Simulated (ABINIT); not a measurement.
# FeS2 (Marcasite): G0W0 with ABINIT, start to end, part 2 of 3

Wanted: ground state, empty states, screening and self-energy for FeS2 (Marcasite).

ABINIT 10.8.3; PBE and many-body steps on it, plane waves. Known limits of the many-body steps: not at the basis limit; no spin polarisation; d states lean on the start; coarse k mesh.

So far. Step 2 (Ground state): The gap is indirect, with the least direct gap 0.27 eV higher.

## (3) Bands along the symmetry lines

Level of this step: DFT, PBE, plane waves, norm-conserving pseudopotentials (ABINIT).

Levels along a band path, at the cheap level, show where the edges lie and whether the meshes to come will hold them.

run.abi

```
acell 3*1.0 Angstrom
rprim 
  4.444600000000 0.000000000000 0.000000000000
  0.000000000000 5.424600000000 0.000000000000
  0.000000000000 0.000000000000 3.386400000000
ntypat 2
znucl 26 16
natom 6
typat 1 1 2 2 2 2
xred 
  0.000000000000 0.000000000000 0.000000000000
  0.500000000000 0.500000000000 0.500000000000
  0.200400000000 0.378700000000 0.000000000000
  0.799600000000 0.621300000000 0.000000000000
  0.700400000000 0.121300000000 0.500000000000
  0.299600000000 0.878700000000 0.500000000000
pp_dirpath "pseudos"
pseudos "Fe.upf, S.upf"
ecut 41
iscf -2
irdden 1
kptopt 0
nkpt 100
kpt 
  0.00000000 0.00000000 0.00000000
  0.06250000 0.00000000 0.00000000
  0.12500000 0.00000000 0.00000000
  0.18750000 0.00000000 0.00000000
  0.25000000 0.00000000 0.00000000
  0.31250000 0.00000000 0.00000000
  0.37500000 0.00000000 0.00000000
  0.43750000 0.00000000 0.00000000
  0.50000000 0.00000000 0.00000000
  0.50000000 0.06250000 0.00000000
  0.50000000 0.12500000 0.00000000
  0.50000000 0.18750000 0.00000000
  0.50000000 0.25000000 0.00000000
  0.50000000 0.31250000 0.00000000
  0.50000000 0.37500000 0.00000000
  0.50000000 0.43750000 0.00000000
  0.50000000 0.50000000 0.00000000
  0.43750000 0.50000000 0.00000000
  0.37500000 0.50000000 0.00000000
  0.31250000 0.50000000 0.00000000
  0.25000000 0.50000000 0.00000000
  0.18750000 0.50000000 0.00000000
  0.12500000 0.50000000 0.00000000
  0.06250000 0.50000000 0.00000000
  0.00000000 0.50000000 0.00000000
  0.00000000 0.43750000 0.00000000
  0.00000000 0.37500000 0.00000000
  0.00000000 0.31250000 0.00000000
  0.00000000 0.25000000 0.00000000
  0.00000000 0.18750000 0.00000000
  0.00000000 0.12500000 0.00000000
  0.00000000 0.06250000 0.00000000
  0.00000000 0.00000000 0.00000000
  0.00000000 0.00000000 0.06250000
  0.00000000 0.00000000 0.12500000
  0.00000000 0.00000000 0.18750000
  0.00000000 0.00000000 0.25000000
  0.00000000 0.00000000 0.31250000
  0.00000000 0.00000000 0.37500000
  0.00000000 0.00000000 0.43750000
  0.00000000 0.00000000 0.50000000
  0.06250000 0.00000000 0.50000000
  0.12500000 0.00000000 0.50000000
  0.18750000 0.00000000 0.50000000
  0.25000000 0.00000000 0.50000000
  0.31250000 0.00000000 0.50000000
  0.37500000 0.00000000 0.50000000
  0.43750000 0.00000000 0.50000000
  0.50000000 0.00000000 0.50000000
  0.50000000 0.06250000 0.50000000
  0.50000000 0.12500000 0.50000000
  0.50000000 0.18750000 0.50000000
  0.50000000 0.25000000 0.50000000
  0.50000000 0.31250000 0.50000000
  0.50000000 0.37500000 0.50000000
  0.50000000 0.43750000 0.50000000
  0.50000000 0.50000000 0.50000000
  0.43750000 0.50000000 0.50000000
  0.37500000 0.50000000 0.50000000
  0.31250000 0.50000000 0.50000000
  0.25000000 0.50000000 0.50000000
  0.18750000 0.50000000 0.50000000
  0.12500000 0.50000000 0.50000000
  0.06250000 0.50000000 0.50000000
  0.00000000 0.50000000 0.50000000
  0.00000000 0.43750000 0.50000000
  0.00000000 0.37500000 0.50000000
  0.00000000 0.31250000 0.50000000
  0.00000000 0.25000000 0.50000000
  0.00000000 0.18750000 0.50000000
  0.00000000 0.12500000 0.50000000
  0.00000000 0.06250000 0.50000000
  0.00000000 0.00000000 0.50000000
  0.50000000 0.00000000 0.00000000
  0.50000000 0.00000000 0.06250000
  0.50000000 0.00000000 0.12500000
  0.50000000 0.00000000 0.18750000
  0.50000000 0.00000000 0.25000000
  0.50000000 0.00000000 0.31250000
  0.50000000 0.00000000 0.37500000
  0.50000000 0.00000000 0.43750000
  0.50000000 0.00000000 0.50000000
  0.00000000 0.50000000 0.00000000
  0.00000000 0.50000000 0.06250000
  0.00000000 0.50000000 0.12500000
  0.00000000 0.50000000 0.18750000
  0.00000000 0.50000000 0.25000000
  0.00000000 0.50000000 0.31250000
  0.00000000 0.50000000 0.37500000
  0.00000000 0.50000000 0.43750000
  0.00000000 0.50000000 0.50000000
  0.50000000 0.50000000 0.00000000
  0.50000000 0.50000000 0.06250000
  0.50000000 0.50000000 0.12500000
  0.50000000 0.50000000 0.18750000
  0.50000000 0.50000000 0.25000000
  0.50000000 0.50000000 0.31250000
  0.50000000 0.50000000 0.37500000
  0.50000000 0.50000000 0.43750000
  0.50000000 0.50000000 0.50000000
istwfk *1
nband 35
nbdbuf 2
tolwfr 1e-08
nstep 40
prtwf 0
prtvol 0
indata_prefix "in"
outdata_prefix "out"
tmpdata_prefix "tmp"
```

Started as:

```bash
$ OMP_NUM_THREADS=1 mpirun -n 16 abinit run.abi > log
```

Numbers of over 12 decimals in the logs are rounded to 6 here.

What it wrote:

```text
.Version 10.8.3 of ABINIT. v10.8.2 released Aug 2026.

 Symmetries : space group Pn n m (# 58); Bravais oP (primitive ortho.)
[... echo of the input left out ...]
== DATASET  1 ==================================================================
-   mpi_nproc: 16, omp_nthreads: 1 (-1 if OMP is not activated)

--- !DatasetInfo
iteration_state: {dtset: 1, }
dimensions: {natom: 6, nkpt: 100, mband: 35, nsppol: 1, nspinor: 1, nspden: 1, mpw: 6944, }
cutoff_energies: {ecut:  41.0, pawecutdg:  -1.0, }
electrons: {nelect:   5.60000000E+01, charge:   0.00000000E+00, occopt:   1.00000000E+00, tsmear:   1.00000000E-02, }

 Real(R)+Recip(G) space primitive vectors, cartesian coordinates (Bohr,Bohr^-1):
 R(1)=  8.3990767  0.0000000  0.0000000  G(1)=  0.1190607  0.0000000  0.0000000
 R(2)=  0.0000000 10.2510083  0.0000000  G(2)=  0.0000000  0.0975514  0.0000000
 R(3)=  0.0000000  0.0000000  6.3993686  G(3)=  0.0000000  0.0000000  0.1562654
 Unit cell volume ucvol=  5.5097927E+02 bohr^3
 Angles (23,13,12)=  9.00000000E+01  9.00000000E+01  9.00000000E+01 degrees

 getcut: wavevector=  0.0000  0.0000  0.0000  ngfft=  50  60  40
         ecut(hartree)=     41.000   => boxcut(ratio)=   2.03062

--- Pseudopotential description ------------------------------------------------
- Fe Generated using ONCVPSP code by D. R. Hamann
- 26.00000  16.00000  171031                  znucl, zion, pspdat
12 -101130 2 -1 1426                          pspcod,pspxc,lmax,lloc,mmax
     nproj     2     2     2
  pspatm : epsatm=   15.00261711
         --- l  ekb(1:nproj) -->
             0   10.165788    1.464615
             1    1.604130   -0.486925
             2   -5.507915   -2.033348
 pspatm: atomic psp has been read  and splines computed

- S Generated using ONCVPSP code by D. R. Hamann
- 16.00000   6.00000  171031                  znucl, zion, pspdat
12 -101130 2 -1 1146                          pspcod,pspxc,lmax,lloc,mmax
     nproj     2     2     2
  pspatm : epsatm=    9.01821529
         --- l  ekb(1:nproj) -->
[...]
pspatm: atomic psp has been read  and splines computed

--------------------------------------------------------------------------------

================================================================================
 prteigrs : about to open file out_EIG
 Non-SCF case, kpt    1 (  0.00000  0.00000  0.00000), residuals and eigenvalues=
  2.85E-09  5.11E-09  3.39E-09  7.50E-09  3.89E-09  4.01E-09  3.70E-09  6.02E-09
  4.69E-09  5.32E-09  6.33E-09  6.04E-09  6.78E-09  4.97E-09  5.89E-09  8.94E-09
  6.65E-09  7.09E-09  9.10E-09  6.55E-09  9.80E-09  6.66E-09  2.37E-09  3.10E-09
[...]
-2.8419E+00 -2.8419E+00 -1.5989E+00 -1.5989E+00 -1.5949E+00 -1.5948E+00
 -1.5932E+00 -1.5932E+00 -2.7800E-01 -1.9568E-01 -1.1801E-01 -9.2644E-02
  5.9844E-02  1.1870E-01  1.3047E-01  1.5480E-01  1.8627E-01  1.8927E-01
[...]
4.1691E-01  4.1691E-01  4.2862E-01  4.2862E-01  5.8185E-01
 Non-SCF case, kpt  100 (  0.50000  0.50000  0.50000), residuals and eigenvalues=
[...]
2.0486E-01  2.0486E-01  2.4158E-01  2.4158E-01  2.9121E-01  2.9121E-01
  3.1914E-01  3.1914E-01  3.2985E-01  3.2985E-01  4.0217E-01  4.0217E-01
  4.1485E-01  4.1485E-01  4.3096E-01  4.3096E-01  5.7807E-01

--- !ResultsGS
iteration_state: {dtset: 1, }
comment   : Summary of ground state results
lattice_vectors:
- [  8.3990767,   0.0000000,   0.0000000, ]
- [  0.0000000,  10.2510083,   0.0000000, ]
- [  0.0000000,   0.0000000,   6.3993686, ]
lattice_lengths: [   8.39908,   10.25101,    6.39937, ]
lattice_angles: [ 90.000,  90.000,  90.000, ] # degrees, (23, 13, 12)
lattice_volume:   5.5097927E+02
convergence: {deltae:  0.000E+00, res2:  0.000E+00, residm:  9.992E-09, diffor:  0.000E+00, }
etotal    :  -2.94929740E+02
entropy   :   0.00000000E+00
fermie    :   3.40295897E-01
cartesian_stress_tensor: null
pressure_GPa: null
xred      :
- [  0.0000E+00,   0.0000E+00,   0.0000E+00, Fe]
- [  5.0000E-01,   5.0000E-01,   5.0000E-01, Fe]
- [  2.0040E-01,   3.7870E-01,   0.0000E+00,  S]
- [  7.9960E-01,   6.2130E-01,   0.0000E+00,  S]
- [  7.0040E-01,   1.2130E-01,   5.0000E-01,  S]
- [  2.9960E-01,   8.7870E-01,   5.0000E-01,  S]
cartesian_forces: null
force_length_stats: {min: null, max: null, mean: null, }

 Integrated electronic density in atomic spheres:
 ------------------------------------------------
 Atom  Sphere_radius  Integrated_density
[...]
================================================================================

 ----iterations are completed or convergence reached----

 Mean square residual over all n,k,spin=   52.932E-10; max=  99.920E-10
 reduced coordinates (array xred) for    6 atoms
[...]
cartesian coordinates (angstrom) at end:
    1      0.000000     0.000000     0.000000
    2      2.222300     2.712300     1.693200
    3      0.890698     2.054296     0.000000
    4      3.553902     3.370304     0.000000
    5      3.112998     0.658004     1.693200
    6      1.331602     4.766596     1.693200
 length scales=  1.889726125908  1.889726125908  1.889726125908 bohr
              =  1.000000000000  1.000000000000  1.000000000000 angstroms
 prteigrs : about to open file out_EIG
 Eigenvalues (hartree) for nkpt= 100  k points:
 kpt#   1, nband= 35, wtk=  1.00000, kpt=  0.0000  0.0000  0.0000 (reduced coord)
[...]
kpt#   2, nband= 35, wtk=  1.00000, kpt=  0.0625  0.0000  0.0000 (reduced coord)
[...]
kpt#   3, nband= 35, wtk=  1.00000, kpt=  0.1250  0.0000  0.0000 (reduced coord)
[...]
kpt#  99, nband= 35, wtk=  1.00000, kpt=  0.5000  0.5000  0.4375 (reduced coord)
[...]
0.42862    0.42862    0.58185
 kpt# 100, nband= 35, wtk=  1.00000, kpt=  0.5000  0.5000  0.5000 (reduced coord)
[...]
0.20192    0.20192    0.20486    0.20486    0.24158    0.24158    0.29121    0.29121
   0.31914    0.31914    0.32985    0.32985    0.40217    0.40217    0.41485    0.41485
   0.43096    0.43096    0.57807

== END DATASET(S) ==============================================================
================================================================================

 -outvars: echo values of variables after computation  --------
            nband          35
             nkpt         100
          spgroup          58
 [... the other variables as echoed above ...]

 Calculation completed.
```

The job ended after 52 s (16 MPI ranks of Arm Neoverse V2, shared host; peak memory 1.4 GiB; 14 min of CPU time).

Numbers from this step:

- gap: 0.7859 eV
- k of the valence top: 0.4375, 0, 0
- k of the conduction bottom: 0, 0.5, 0.5
- least direct gap: 1.083 eV

The gap is 0.786 eV, −0.044 eV from the run before at this level.

The electronic bands at the labelled points (eV, zero at the top of the highest filled band):

| point | band 25 | band 26 | band 27 | band 28 | band 29 | band 30 | band 31 | band 32 |
| --- | --- | --- | --- | --- | --- | --- | --- | --- |
| Γ | -0.98 | -0.75 | -0.72 | -0.55 | 1.19 | 1.37 | 2.74 | 3.02 |
| X | -0.67 | -0.67 | -0.12 | -0.12 | 1.66 | 1.66 | 1.94 | 1.94 |
| S | -1.11 | -1.11 | -0.89 | -0.89 | 1.30 | 1.30 | 1.83 | 1.83 |
| Y | -0.83 | -0.83 | -0.34 | -0.34 | 1.10 | 1.10 | 2.36 | 2.36 |
| Γ | -0.98 | -0.75 | -0.72 | -0.55 | 1.19 | 1.37 | 2.74 | 3.02 |
| Z | -0.92 | -0.92 | -0.38 | -0.38 | 1.38 | 1.38 | 1.60 | 1.60 |
| U | -0.77 | -0.77 | -0.31 | -0.31 | 1.46 | 1.46 | 1.98 | 1.98 |
| R | -0.62 | -0.62 | -0.33 | -0.33 | 1.64 | 1.64 | 1.98 | 1.98 |
| T | -1.41 | -1.41 | -0.35 | -0.35 | 0.79 | 0.79 | 2.07 | 2.07 |
| Z | -0.92 | -0.92 | -0.38 | -0.38 | 1.38 | 1.38 | 1.60 | 1.60 |
| jump to X | -0.67 | -0.67 | -0.12 | -0.12 | 1.66 | 1.66 | 1.94 | 1.94 |
| U | -0.77 | -0.77 | -0.31 | -0.31 | 1.46 | 1.46 | 1.98 | 1.98 |
| jump to Y | -0.83 | -0.83 | -0.34 | -0.34 | 1.10 | 1.10 | 2.36 | 2.36 |
| T | -1.41 | -1.41 | -0.35 | -0.35 | 0.79 | 0.79 | 2.07 | 2.07 |
| jump to S | -1.11 | -1.11 | -0.89 | -0.89 | 1.30 | 1.30 | 1.83 | 1.83 |
| R | -0.62 | -0.62 | -0.33 | -0.33 | 1.64 | 1.64 | 1.98 | 1.98 |

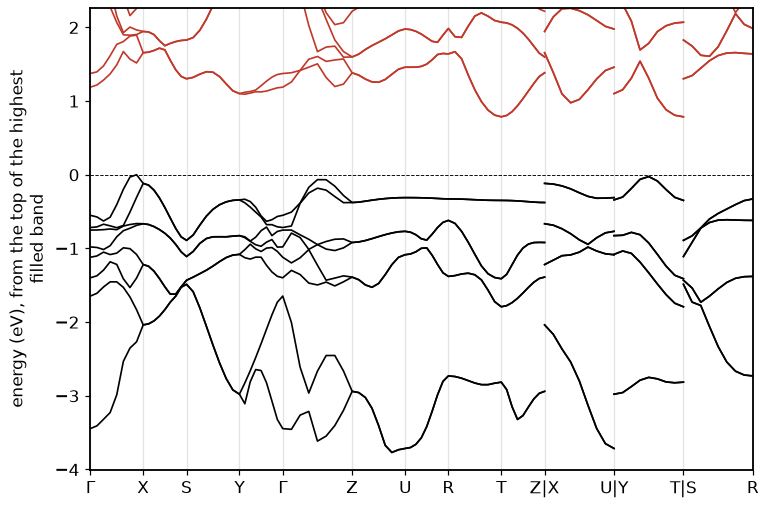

Electronic bands along the path; lines of filled and empty bands in two colours.

## (4) Empty states on the mesh, 4×2×4 mesh, 139 bands

The sums over transitions need many empty states on a uniform mesh; this step solves for them.

run.abi

```
acell 3*1.0 Angstrom
rprim 
  4.444600000000 0.000000000000 0.000000000000
  0.000000000000 5.424600000000 0.000000000000
  0.000000000000 0.000000000000 3.386400000000
ntypat 2
znucl 26 16
natom 6
typat 1 1 2 2 2 2
xred 
  0.000000000000 0.000000000000 0.000000000000
  0.500000000000 0.500000000000 0.500000000000
  0.200400000000 0.378700000000 0.000000000000
  0.799600000000 0.621300000000 0.000000000000
  0.700400000000 0.121300000000 0.500000000000
  0.299600000000 0.878700000000 0.500000000000
pp_dirpath "pseudos"
pseudos "Fe.upf, S.upf"
ecut 41
ngkpt 4 2 4
nshiftk 1
shiftk 0 0 0
kptopt 1
chksymbreak 0
iscf -2
irdden 1
istwfk *1
nband 139
nbdbuf 12
tolwfr 1e-09
nstep 60
prtvol 0
indata_prefix "in"
outdata_prefix "out"
tmpdata_prefix "tmp"
```

What it wrote:

```text
.Version 10.8.3 of ABINIT. v10.8.2 released Aug 2026.

 Symmetries : space group Pn n m (# 58); Bravais oP (primitive ortho.)
[... echo of the input left out ...]
== DATASET  1 ==================================================================
-   mpi_nproc: 16, omp_nthreads: 1 (-1 if OMP is not activated)
-    --> not optimal distribution: autoparal keyword recommended in input file <--

--- !DatasetInfo
iteration_state: {dtset: 1, }
dimensions: {natom: 6, nkpt: 18, mband: 139, nsppol: 1, nspinor: 1, nspden: 1, mpw: 6944, }
cutoff_energies: {ecut:  41.0, pawecutdg:  -1.0, }
electrons: {nelect:   5.60000000E+01, charge:   0.00000000E+00, occopt:   1.00000000E+00, tsmear:   1.00000000E-02, }

 Real(R)+Recip(G) space primitive vectors, cartesian coordinates (Bohr,Bohr^-1):
 R(1)=  8.3990767  0.0000000  0.0000000  G(1)=  0.1190607  0.0000000  0.0000000
 R(2)=  0.0000000 10.2510083  0.0000000  G(2)=  0.0000000  0.0975514  0.0000000
 R(3)=  0.0000000  0.0000000  6.3993686  G(3)=  0.0000000  0.0000000  0.1562654
 Unit cell volume ucvol=  5.5097927E+02 bohr^3
 Angles (23,13,12)=  9.00000000E+01  9.00000000E+01  9.00000000E+01 degrees

 getcut: wavevector=  0.0000  0.0000  0.0000  ngfft=  50  60  40
         ecut(hartree)=     41.000   => boxcut(ratio)=   2.03062

--- Pseudopotential description ------------------------------------------------
- Fe Generated using ONCVPSP code by D. R. Hamann
- 26.00000  16.00000  171031                  znucl, zion, pspdat
12 -101130 2 -1 1426                          pspcod,pspxc,lmax,lloc,mmax
     nproj     2     2     2
  pspatm : epsatm=   15.00261711
         --- l  ekb(1:nproj) -->
             0   10.165788    1.464615
             1    1.604130   -0.486925
             2   -5.507915   -2.033348
 pspatm: atomic psp has been read  and splines computed

- S Generated using ONCVPSP code by D. R. Hamann
- 16.00000   6.00000  171031                  znucl, zion, pspdat
12 -101130 2 -1 1146                          pspcod,pspxc,lmax,lloc,mmax
     nproj     2     2     2
  pspatm : epsatm=    9.01821529
         --- l  ekb(1:nproj) -->
[...]
pspatm: atomic psp has been read  and splines computed

--------------------------------------------------------------------------------

================================================================================
 prteigrs : about to open file out_EIG
 Non-SCF case, kpt    1 (  0.00000  0.00000  0.00000), residuals and eigenvalues=
  3.05E-10  3.99E-10  1.62E-10  1.97E-10  2.21E-10  1.24E-10  2.71E-10  2.34E-10
  1.29E-10  1.47E-10  1.90E-10  5.79E-10  5.88E-10  3.07E-10  2.37E-10  5.58E-10
  9.56E-10  6.49E-10  2.01E-10  1.58E-10  6.68E-10  2.67E-10  6.88E-10  3.91E-10
[...]
-2.8419E+00 -2.8419E+00 -1.5989E+00 -1.5989E+00 -1.5949E+00 -1.5948E+00
 -1.5932E+00 -1.5932E+00 -2.7800E-01 -1.9568E-01 -1.1801E-01 -9.2644E-02
  5.9844E-02  1.1870E-01  1.3047E-01  1.5480E-01  1.8627E-01  1.8927E-01
[...]
2.2964E+00  2.3030E+00  2.3478E+00  2.3534E+00  2.3568E+00  2.3912E+00
  2.3959E+00  2.4136E+00  2.4294E+00  2.4326E+00  2.4492E+00  2.4863E+00
  2.4888E+00
 prteigrs : prtvol=0 or 1, do not print more k-points.

--- !ResultsGS
iteration_state: {dtset: 1, }
comment   : Summary of ground state results
lattice_vectors:
- [  8.3990767,   0.0000000,   0.0000000, ]
- [  0.0000000,  10.2510083,   0.0000000, ]
- [  0.0000000,   0.0000000,   6.3993686, ]
lattice_lengths: [   8.39908,   10.25101,    6.39937, ]
lattice_angles: [ 90.000,  90.000,  90.000, ] # degrees, (23, 13, 12)
lattice_volume:   5.5097927E+02
convergence: {deltae:  0.000E+00, res2:  0.000E+00, residm:  9.972E-10, diffor:  0.000E+00, }
etotal    :  -2.94929740E+02
entropy   :   0.00000000E+00
fermie    :   3.40295897E-01
cartesian_stress_tensor: null
pressure_GPa: null
xred      :
- [  0.0000E+00,   0.0000E+00,   0.0000E+00, Fe]
- [  5.0000E-01,   5.0000E-01,   5.0000E-01, Fe]
- [  2.0040E-01,   3.7870E-01,   0.0000E+00,  S]
- [  7.9960E-01,   6.2130E-01,   0.0000E+00,  S]
- [  7.0040E-01,   1.2130E-01,   5.0000E-01,  S]
- [  2.9960E-01,   8.7870E-01,   5.0000E-01,  S]
cartesian_forces: null
force_length_stats: {min: null, max: null, mean: null, }

 Integrated electronic density in atomic spheres:
 ------------------------------------------------
 Atom  Sphere_radius  Integrated_density
[...]
================================================================================

 ----iterations are completed or convergence reached----

 Mean square residual over all n,k,spin=   45.909E-11; max=  99.720E-11
 reduced coordinates (array xred) for    6 atoms
[...]
0.299600000000      0.878700000000      0.500000000000

 cartesian coordinates (angstrom) at end:
    1      0.000000     0.000000     0.000000
    2      2.222300     2.712300     1.693200
    3      0.890698     2.054296     0.000000
    4      3.553902     3.370304     0.000000
    5      3.112998     0.658004     1.693200
    6      1.331602     4.766596     1.693200
 length scales=  1.889726125908  1.889726125908  1.889726125908 bohr
              =  1.000000000000  1.000000000000  1.000000000000 angstroms
 prteigrs : about to open file out_EIG
 Eigenvalues (hartree) for nkpt=  18  k points:
 kpt#   1, nband=139, wtk=  0.03125, kpt=  0.0000  0.0000  0.0000 (reduced coord)
[...]
2.23084    2.23243    2.23588    2.25172    2.25731    2.25803    2.29637    2.30302
   2.34777    2.35336    2.35682    2.39115    2.39587    2.41357    2.42937    2.43256
   2.44922    2.48630    2.48876
 prteigrs : prtvol=0 or 1, do not print more k-points.

== END DATASET(S) ==============================================================
================================================================================

 -outvars: echo values of variables after computation  --------
            nband         139
             nkpt          18
          spgroup          58
 [... the other variables as echoed above ...]

 Calculation completed.
```

Elapsed: 69 s, on 16 MPI ranks; peak memory 1.4 GiB.

Numbers from this step:

```yaml
gap: 0.8106 eV
k_of_the_valence_top: 0, 0.5, 0.25
k_of_the_conduction_bottom: 0, 0.5, 0.5
least_direct_gap: 1.134 eV
k_points_computed: 18
lowest_point_of_the_top_converged_band_above_the_valence_top: 52.7626 eV
```

On this mesh the gap is 0.811 eV.

(Part 2 of 3 ends here.)

[Paths, hosts, dates, memory and timing lines, banners, echoed tables and standing remarks are left out of the program output.]

[Logs are printed without paths, hosts, clocks, repeated set-up lines and the standing remarks that a program may print on its own settings, such as how far it seeks lower states.]

[Runs of the session that timed out or met a known fault of the program may be left out.]

[Hosts, paths, dates, database ids (printed as entryN), source tags and the programs' standing remarks are cut or masked in the printed files.]

[G0W0 gaps are taken among the corrected bands and points alone; a level outside them can change the order at an edge.]

[Where the unnamed code stands beside ABINIT at settings called matched, ABINIT's density can come from a denser mesh and the files from another edition; pairs whose starting gaps differed by over 0.03 eV were left out, so agreement reads better than it is.]
